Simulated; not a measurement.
# Electron–phonon scattering in P2W (Cmc2_1), part 2 of 3

Wanted: the electron–phonon coupling λ, α²F(ω) and the phonon-limited resistivity of P2W (Cmc2_1), on meshes from cheap to dear.

DFT LDA, scalar-relativistic, plane waves, PAW; PAW set soft_1.

So far. Step 2 (Relaxing cell and atoms): The largest force is now 0.0022 eV/Å and the largest stress component 0.0049 GPa. Step 3 (Relaxing tightly for phonons): The largest force is now 2.7e-4 eV/Å and the largest stress component 0.0038 GPa, small enough for phonons. The relaxed cell has a, b, c = 3.134, 11.082, 4.930 Å (conventional setting).

**4. Lattice stability: q 2×2×2, k 6×6×4**

Couplings are defined for a stable lattice alone, so phonons come first.

input.yaml reads:

```yaml
crystal:
  lattice:
    - [1.5671292608, -5.5411467147, 0.0]
    - [1.5671292608, 5.5411467147, 0.0]
    - [0.0, 0.0, 4.9296446873]
  atoms:
    - { symbol: P, position: [0.5700296119, 0.4299703881, 0.1175147003] }
    - { symbol: P, position: [0.4299703881, 0.5700296119, 0.6175147003] }
    - { symbol: P, position: [0.7029209381, 0.2970790619, 0.7993660907] }
    - { symbol: P, position: [0.2970790619, 0.7029209381, 0.2993660907] }
    - { symbol: W, position: [0.9067215254, 0.0932784746, 0.0001192089] }
    - { symbol: W, position: [0.0932784746, 0.9067215254, 0.5001192089] }
kpoints:
  mp_grid: { grid: [6, 6, 4] }
hamiltonian:
  xc: lda
  pseudopotentials: { kind: paw, paw: { folder: soft_1 }, xc_functional: pbe }
scf:
  occupations: { method: methfessel_paxton, width: 0.2 }
output:
  eigenvalues: true
phonons:
  method: dfpt
  qmesh: [2, 2, 2]
  temperatures: { t_max: 1000, t_step: 50 }
  qpath:
    path:
      - [[0.0, 0.0, 0.0], [-0.5, 0.5, 0.0], [-0.26999633, 0.73000367, 0.0]]
      - [[0.26999633, 0.26999633, 0.0], [0.0, 0.0, 0.0], [0.0, 0.0, 0.5], [0.26999633, 0.26999633, 0.5]]
      - [[-0.26999633, 0.73000367, 0.5], [-0.5, 0.5, 0.5], [-0.5, 0.5, 0.0]]
      - [[0.0, 0.0, 0.0], [0.0, 0.5, 0.0], [0.0, 0.5, 0.5], [0.0, 0.0, 0.5], [-0.5, 0.5, 0.5]]
    npoints: 10
```

On the command line:

```
$ dft run input.yaml --threads 8 --pin off --max-ram 20480MiB --backend cpu --events-out ev --progress --plain --runs-dir out
```

Numbers of over 12 decimals in the logs are rounded to 6 here.

The program printed:

```text
Warning: phonons: the dynamical matrix that this run interpolates holds no multipole term above the dipole-dipole one, and a site of this crystal is no centre of inversion, so its interpolated transverse optical and acoustic branches and sound speeds can stay off near Gamma, and the density of states and the thermodynamics with them. What a run solves at a wave vector of phonons.qpoints, Gamma apart, where the deck admits one, is free of this, and under fd what a larger phonons.supercell samples
[...]
Crystal: 6 atoms, lattice volume = 85.615 Å³
Basis set: ecut = 420 eV, 1683 PW (Γ), exchange–correlation on 80×80×72 points (8 copies of the dense FFT grid, shifted against one another)
Bands: 30, of which v1, the nominal top of the filled ones, is band 24 counted from 1 (23 counted from 0)
Symmetry: 4 space group operations
k-points: 39 of 144 (time reversal used)
[...]
SCF iter   1: F=—  HF=-23168.834581 eV  |F-HF|=—  |Δ(HF+E_count)|=         —  Δρ=5.05e-2  dr2=1.63e0  ethr=3.10e-3  ⟨swp⟩=6.4  Hψ=5752  notcnv=0
[...]
SCF iter  10: F=-23168.248938 eV  HF=-23168.248938 eV  |F-HF|=7.28e-12  |Δ(HF+E_count)|=    0.00e0  S|Δr|=    0.00e0  Δρ=4.52e-8  dr2=1.94e-12  ethr=1.00e-12  ⟨swp⟩=9.8  Hψ=5867  notcnv=0
SCF 1 converged in 10 iterations: F = -23168.248938 eV  dr2 = 1.94e-12
[...]
SCF iter   1: F=—  HF=-23168.248939 eV  |F-HF|=—  |Δ(HF+E_count)|=         —  Δρ=8.62e-7  dr2=6.12e-10  ethr=9.23e-8  ⟨swp⟩=3.7  Hψ=9021  notcnv=0
eigensolver tolerance schedule: the retry pair's looser diagonalisation over-reported the residual by 72401.89 of it (diagonalisation noise at an unbounded share of the residual, at the tolerance the schedule requests for it); recorded, not acted on — ethr = c·dr2/N_el stays at c = 1.0e-1
[...]
SCF iter   2: F=—  HF=-23168.248938 eV  |F-HF|=—  |Δ(HF+E_count)|=   1.11e-6  S|Δr|=    0.00e0  Δρ=3.85e-7  dr2=1.18e-10  ethr=1.27e-12  ⟨swp⟩=4.0  Hψ=3081  notcnv=0
[...]
SCF iter   5: F=-23168.248938 eV  HF=-23168.248938 eV  |F-HF|=1.46e-11  |Δ(HF+E_count)|=  7.28e-12  S|Δr|=    0.00e0  Δρ=6.18e-8  dr2=3.13e-12  ethr=1.00e-12  ⟨swp⟩=3.1  Hψ=2499  notcnv=0
SCF 2 converged in 5 iterations: F = -23168.248938 eV  dr2 = 3.13e-12
phonons: the bands overlap, so this run is a metal and interpolates without the dipole-dipole term. If the crystal is really an insulator or semiconductor, its LO-TO splitting is missing
NSCF: frozen V_eff on 39 k-points
[...]
DFPT response loops at q = (0, 0, 0) (fractional): preconditioner auto → Kerker (q_TF=auto, 2.477 Å⁻¹) (partly filled bands, converged f_vac=0.000); β = 1.00, the filter's whole step (`scf.mixing.beta` (0.50) is not read by the response loops under this deck's `scf.mixing.preconditioner`; to damp them name `kerker` or `kerker_dos`, under which they read `scf.mixing.beta`, and type it under 1.00, their step now; both keys bind the ground state too); Broyden in place of MSR1
[...]
SCF converged after 10 iterations
Stability not checked: this state was not tested for a lower state beside it, because cold or Methfessel-Paxton smearing, or corrected tetrahedra, fill the levels in a way that the test cannot read (fill_not_monotonic; see scf.lower_state_search)
Free energy (F): -23168.248938 eV
[...]
Internal energy: -23168.246632 eV  (E = F + TS)
E sigma→0 (E₀):  -23168.248362 eV
Entropy (-TS):   -0.002306 eV (-0.384 meV/atom)
Fermi energy:    15.667473 eV
[...]
--- Band table (eV; the first three rows and the last of 39) ---
  k-point 0: bands = [... 20 lower, 13.4289, 14.0364, 14.3423, 14.7064, 15.9061, 16.9640, 16.9942, 17.6625, ... 2 higher]
  k-point 1: bands = [... 20 lower, 14.1781, 14.3106, 14.3995, 15.2884, 16.2002, 16.9304, 17.2503, 18.1938, ... 2 higher]
  k-point 2: bands = [... 20 lower, 14.4563, 14.4563, 15.4244, 15.4244, 16.6013, 16.6013, 17.6314, 17.6314, ... 2 higher]
  k-point 38: bands = [... 20 lower, 13.8241, 13.8241, 14.4458, 14.4458, 16.6377, 16.6377, 18.4660, 18.4660, ... 2 higher]
--- Phonons (Γ-DFPT): 9 representative perturbations + reference (Σ response iterations 27) ---
  ASR residual: 2.384e-5 → 0.000e0 eV/Å²; symmetrization residual: 2.715e-6 eV/Å²
  ASR residual per site (eV/Å²): 9.19e-6 9.19e-6 2.38e-5 2.38e-5 4.91e-6 4.91e-6
  Γ frequencies (cm⁻¹): 0.00 0.00 0.00 164.37 173.68 174.13 258.57 258.66 284.72 287.52 292.88 328.82 352.00 366.71 397.77 450.56 510.98 541.01
--- Phonons (arbitrary-q DFPT): 6 irreducible q on the 2×2×2 mesh ---
  q = [0.0000, 0.0000, 0.0000] (star 1, of the zone-centre solve; hermiticity 2.50e-7, symmetrization 1.60e-14): -0.00 -0.00 0.00 164.37 173.68 174.13 258.57 258.66 284.72 287.52 292.88 328.82 352.00 366.71 397.77 450.56 510.98 541.01
  q = [0.0000, 0.0000, -0.5000] (star 1, 9 solved perturbations on 47 of 144 k-point pairs; hermiticity 2.52e-7, symmetrization 2.72e-14): 120.95 120.95 126.57 126.57 160.66 160.66 261.22 261.22 275.67 275.67 301.96 301.96 369.32 369.32 426.45 426.45 546.78 546.78
[...]
sum rule: each row above includes the acoustic sum rule's correction from the zone centre's row sums; it moved no ω² by more than (0.46 cm⁻¹)²
  mesh force constants: q→R imaginary residual 0.00e0; ASR residual 2.384e-5 → 0.000e0 eV/Å²; symmetrization residual 1.421e-14 eV/Å²
  interpolated dispersion: 114 rows × 18 modes
  density of states and harmonic sums: on the 20×20×14 q-mesh, interpolated from the force constants of a 2×2×2 supercell (no non-analytic term)
  largest difference from the sums on the solved wave vectors: F 7.08e-2 eV, S 1.03e-4 and C_V 3.23e-5 eV/K
  zero-point energy: 0.326845 eV/cell   skipped modes (ω ≤ 0): 3   left out of the sums: 2.98e-5 of the cell's modes: C_V's classical limit lies that fraction below 3 k_B per atom; for a crystal, a wire or a layer, F and S can be off by more, and a phonons.interpolated_qmesh denser along its periods is the remedy for the sampling
```

The job ended after 1.9 min (8 threads of Arm Neoverse V2, shared host; peak memory 0.93 GiB).

This step gave:

```
zero-point energy                                            : 0.3268 eV/cell
share of modes beyond 3i cm⁻¹ on the dense interpolated mesh : 0
highest frequency                                            : 549 cm⁻¹
Debye temperature (second moment)                            : 591 K
```

Solved on the 2×2×2 mesh alone; all other wavevectors are interpolated. Phonon branches along the path, in cm⁻¹:

```
     point  branch 1  branch 2  branch 3  branch 4  branch 15  branch 16  branch 17  branch 18
         Γ         0         0         0       164        398        451        511        541
         Y        92       106       131       138        421        427        518        538
        C0       152       160       166       178        397        417        495        525
jump to Σ0       152       160       166       178        397        417        495        525
         Γ         0         0         0       164        398        451        511        541
         Z       121       121       127       127        426        426        547        547
        A0       144       144       168       168        408        408        514        514
jump to E0       144       144       168       168        408        408        514        514
         T       130       130       132       132        422        422        542        542
         Y        92       106       131       138        421        427        518        538
 jump to Γ         0         0         0       164        398        451        511        541
         S       155       157       171       180        401        415        494        526
         R       141       141       166       166        409        409        514        514
         Z       121       121       127       127        426        426        547        547
         T       130       130       132       132        422        422        542        542
```

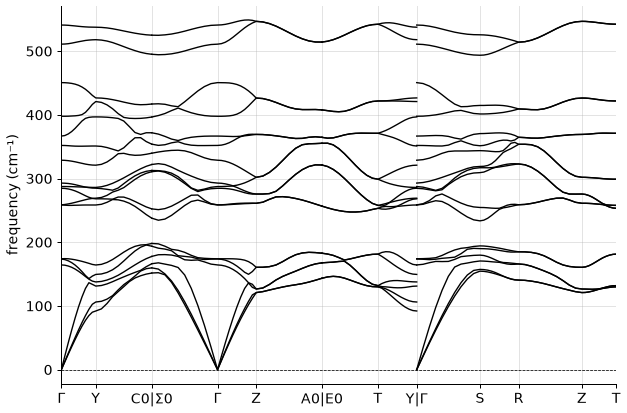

Phonon branches along the path.

Among the solved wavevectors the lowest mode, translations apart, is 92.1 cm⁻¹, so these are real on this k mesh.

**5. Resistivity: q 2×2×2, k 6×6×4, scattering 8×8×8**

The cheapest meshes give a first estimate and the cost of a run.

input.yaml, as its differences from that of step 4:

```diff
@@ -32 +32,6 @@
     npoints: 10
+  electrical_resistivity:
+    mesh: [8, 8, 8]
+    temperatures: [20.0, 50.0, 80.0, 100.0, 150.0, 200.0, 273.0, 300.0, 400.0, 500.0, 600.0, 800.0]
+  superconductivity: { mesh: [8, 8, 8], eliashberg_equations: false }
+  electron_occupations: "off"
```

The program printed:

```text
[...]
Crystal: 6 atoms, lattice volume = 85.615 Å³
Basis set: ecut = 420 eV, 1683 PW (Γ), exchange–correlation on 80×80×72 points (8 copies of the dense FFT grid, shifted against one another)
Bands: 30, of which v1, the nominal top of the filled ones, is band 24 counted from 1 (23 counted from 0)
Symmetry: 4 space group operations
k-points: 39 of 144 (time reversal used)
[...]
SCF iter   1: F=—  HF=-23168.834581 eV  |F-HF|=—  |Δ(HF+E_count)|=         —  Δρ=5.05e-2  dr2=1.63e0  ethr=3.10e-3  ⟨swp⟩=6.4  Hψ=5752  notcnv=0
[...]
SCF iter  10: F=-23168.248938 eV  HF=-23168.248938 eV  |F-HF|=7.28e-12  |Δ(HF+E_count)|=    0.00e0  S|Δr|=    0.00e0  Δρ=4.52e-8  dr2=1.94e-12  ethr=1.00e-12  ⟨swp⟩=9.8  Hψ=5867  notcnv=0
SCF 1 converged in 10 iterations: F = -23168.248938 eV  dr2 = 1.94e-12
[...]
SCF iter   5: F=-23168.248938 eV  HF=-23168.248938 eV  |F-HF|=1.46e-11  |Δ(HF+E_count)|=  7.28e-12  S|Δr|=    0.00e0  Δρ=6.18e-8  dr2=3.13e-12  ethr=1.00e-12  ⟨swp⟩=3.1  Hψ=2499  notcnv=0
SCF 2 converged in 5 iterations: F = -23168.248938 eV  dr2 = 3.13e-12
[...]
SCF iter   1: F=—  HF=-23168.834581 eV  |F-HF|=—  |Δ(HF+E_count)|=         —  Δρ=5.05e-2  dr2=1.63e0  ethr=3.10e-3  ⟨swp⟩=6.4  Hψ=5752  notcnv=0
[...]
SCF iter  10: F=-23168.248938 eV  HF=-23168.248938 eV  |F-HF|=0.00e0  |Δ(HF+E_count)|=    0.00e0  S|Δr|=    0.00e0  Δρ=4.51e-8  dr2=1.96e-12  ethr=1.00e-12  ⟨swp⟩=2.8  Hψ=2528  notcnv=0
SCF 3 converged in 10 iterations: F = -23168.248938 eV  dr2 = 1.96e-12
[...]
SCF converged after 10 iterations
[...]
Free energy (F): -23168.248938 eV
[...]
Internal energy: -23168.246632 eV  (E = F + TS)
E sigma→0 (E₀):  -23168.248362 eV
Entropy (-TS):   -0.002306 eV (-0.384 meV/atom)
Fermi energy:    15.667473 eV
[...]
--- Band table (eV; the first three rows and the last of 39) ---
  k-point 0: bands = [... 20 lower, 13.4289, 14.0364, 14.3423, 14.7064, 15.9061, 16.9640, 16.9942, 17.6625, ... 2 higher]
  k-point 1: bands = [... 20 lower, 14.1781, 14.3106, 14.3995, 15.2884, 16.2002, 16.9304, 17.2503, 18.1938, ... 2 higher]
  k-point 2: bands = [... 20 lower, 14.4563, 14.4563, 15.4244, 15.4244, 16.6013, 16.6013, 17.6314, 17.6314, ... 2 higher]
  k-point 38: bands = [... 20 lower, 13.8241, 13.8241, 14.4458, 14.4458, 16.6377, 16.6377, 18.4660, 18.4660, ... 2 higher]
[...]
ASR residual: 1.392e-5 → 0.000e0 eV/Å²; symmetrization residual: 1.311e-7 eV/Å²
  ASR residual per site (eV/Å²): 8.81e-6 8.81e-6 1.39e-5 1.39e-5 4.36e-6 4.36e-6
[...]
--- Phonons (arbitrary-q DFPT): 6 irreducible q on the 2×2×2 mesh ---
[...]
interpolated dispersion: 114 rows × 18 modes
[...]
--- Electrical resistivity: potentials and phonons of a 2×2×2 supercell ---
  scattering by harmonic phonons alone, with no dipole-dipole term; scattering by other electrons, impurities, surfaces and spin disorder is left out, and so is spin–orbit coupling
  the resistivity is that of a variational response, whose dependence on the energy is improved iteratively
  at the Fermi level of each mesh (of a tensor a third of its trace):
           mesh   spin    states/(eV spin)  plasma energy (eV)         λ      λ_tr    ħω_log (meV)
          8×8×8                     0.5449              2.2753    0.1873    0.1791          25.811
          4×4×4                     0.3868              2.0561    0.1233    0.1502          28.089
  resistivity on the deck's mesh, µΩ·cm:
     T (K)       trace/3  mesh converged            xx            yy            zz    lowest order   relaxation time
     20.00     8.7140e-3              no     1.0918e-2     1.0127e-2     5.0967e-3       1.7235e-2         1.1332e-2
     50.00     6.4545e-1              no     7.8470e-1     7.7276e-1     3.7888e-1       9.9730e-1         6.9915e-1
     80.00      2.9303e0              no      3.5716e0      3.5344e0      1.6848e0        3.8058e0          3.0212e0
    100.00      5.2560e0              no      6.3335e0      6.4078e0      3.0266e0        6.4121e0          5.3370e0
    150.00      1.2835e1              no      1.5046e1      1.5993e1      7.4649e0        1.4305e1          1.2792e1
    200.00      2.1464e1              no      2.4786e1      2.7053e1      1.2553e1        2.2895e1          2.1217e1
    273.00      3.4144e1              no      3.9048e1      4.3331e1      2.0054e1        3.5435e1          3.3572e1
    300.00      3.8724e1              no      4.4210e1      4.9188e1      2.2776e1        3.9984e1          3.8033e1
    400.00      5.5064e1              no      6.2736e1      6.9854e1      3.2602e1        5.6317e1          5.3939e1
    500.00      7.0445e1              no      8.0405e1      8.8809e1      4.2121e1        7.1821e1          6.8911e1
    600.00      8.4957e1              no      9.7347e1      1.0610e2      5.1424e1        8.6550e1          8.3023e1
    800.00      1.1188e2              no      1.2960e2      1.3644e2      6.9599e1        1.1421e2          1.0916e2
  mean free path at 20 K (of a tensor a third of its trace): 93938 nm by what each carries, 58606 by the Fermi surface alone
  Hall coefficient in a weak field at 20 K (a third of the trace): -3.285e-9 m³/C (how far it moves between the two finest meshes is not known); by each state's relaxation time: -3.575e-9 m³/C; by a constant relaxation time: -1.937e-9 m³/C
[...]
the resistivity times a path that all electrons share, by the Fermi surface of the deck's mesh alone (a third of the trace): 5.085e-15 Ω·m²
  not converged in the mesh (λ; λ_tr; the resistivity at 20 K by 74.56 %; the resistivity at 50 K by 90.39 %; the resistivity at 80 K by 94.47 %; the resistivity at 100 K by 86.49 %; the resistivity at 150 K by 70.99 %; the resistivity at 200 K by 62.43 %; the resistivity at 273 K by 55.59 %; the resistivity at 300 K by 53.92 %; the resistivity at 400 K by 49.93 %; the resistivity at 500 K by 47.44 %; the resistivity [...]
  vibrations of 8 cells: unjudged by the run; compare a larger repeat
  the changes of the potential over all sites missed a rigid shift's by 0.00 % (the site terms' by 0.04 %)
  between the force constants' wavevectors the phonons are obtained by Fourier interpolation alone: phonons.electron_occupations is off
--- Superconductivity: potentials and phonons of a 2×2×2 supercell ---
  pairing by harmonic phonons, in the closed forms alone; spin fluctuations are left out, and so is spin–orbit coupling
           mesh         λ    ħω_log (meV)  μ* declared at (meV)
          8×8×8    0.1873          25.811               32.017
          4×4×4    0.1233          28.089               33.523
  λ by the species' shares of the modes' patterns: P 0.0887, W 0.0986
  transition temperature on the deck's mesh (K), isotropic and anisotropic, restricted to the Fermi surface (FSR) and over the full bandwidth (FBW), and the last with the density of states resolved in a narrower window:
        μ*   McMillan   Allen–Dynes      iso. FSR      iso. FBW    aniso. FSR    aniso. FBW  narrow window
      0.08      0.001         0.001             -             -             -             -              -
      0.10      0.000         0.000             -             -             -             -              -
      0.12      0.000         0.000             -             -             -             -              -
      0.13      0.000         0.000             -             -             -             -              -
      0.14      0.000         0.000             -             -             -             -              -
      0.16      0.000         0.000             -             -             -             -              -
      0.20          -             -             -             -             -             -              -
  not judged without the Eliashberg equations: between neighbouring meshes, the two finest first, λ moves by 34.18 %
  vibrations of 8 cells: unjudged by the run; compare a larger repeat
[...]
```

Run time: 2.7 min. Hardware: 8 threads; peak memory 1.4 GiB; 20 min of CPU time.

Numbers from this step:

```yaml
resistivity_at_300_k: 38.72 μΩ cm, mean of the axes
electron_phonon_coupling_constant: 0.1873
density_of_states_at_the_fermi_level: 0.5449 states/eV a spin and cell
logarithmic_mean_frequency_weighted_by_the_coupling: 25.81 meV
transport_coupling_constant_lambda_tr: 0.1888, 0.1823, 0.1662 (xx, yy, zz)
drude_plasma_energy: 2.107, 1.948, 2.701 eV (xx, yy, zz)
resistivity_times_mean_free_path: 44.09, 79.39, 29.08 × 10⁻¹⁶ Ω m² (xx, yy, zz)
second_moment_phonon_energy_omega: 32.02 meV
```

The Eliashberg function α²F has structure finer than the step of the table below, so its rows give means over 5 meV, whole bins alone (the curve runs from 0.266 to 67.8 meV). Peaks (meV: height): α²F 21.5: 0.173, 35.4: 0.0867, 42.3: 0.408, 43.9: 0.168, 49.7: 0.117, 51.3: 0.105; α²F tr 20.5: 0.139, 42.3: 0.565, 43.9: 0.200, 49.7: 0.110, 51.3: 0.120.

Eliashberg function α²F against phonon energy; means over each step:

```
phonon energy (meV)      α²F   α²F tr
                  5   7.8e-4   3.3e-4
                 10   0.0106  0.00592
                 15   0.0353   0.0310
                 20    0.124   0.0903
                 25   0.0214   0.0314
                 30   0.0228   0.0349
                 35   0.0520   0.0403
                 40   0.0830    0.103
                 45   0.0974    0.126
                 50   0.0532   0.0538
                 55   0.0111  0.00628
                 60  0.00925   0.0151
                 65   0.0221   0.0243
```

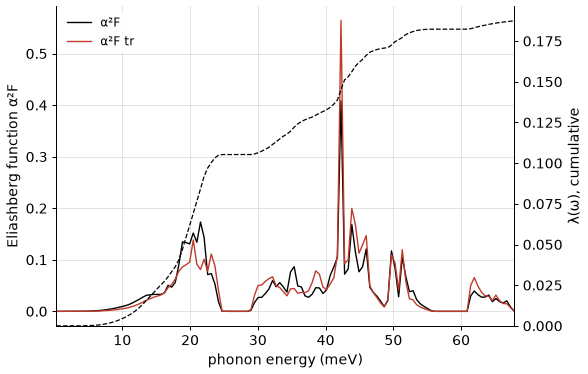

Eliashberg function α²F against phonon energy. The dashed line is the running λ.

By its own test the run is not converged in the mesh. λ = 0.187 and 38.7 μΩ cm at 300 K. The run's own test puts 54 % between its two finest meshes on the component of the resistivity at 300 K that moves most, so it is not converged. By the run's own test λ moves by 34 % between its two finest scattering meshes.

[end of part 2 of 3]

[Logs are printed without paths, hosts, clocks, repeated set-up lines and the standing remarks that a program may print on its own settings, such as how far it seeks lower states.]

[Hosts, paths, dates, database ids (printed as entryN), source tags and the programs' standing remarks are cut or masked in the printed files.]
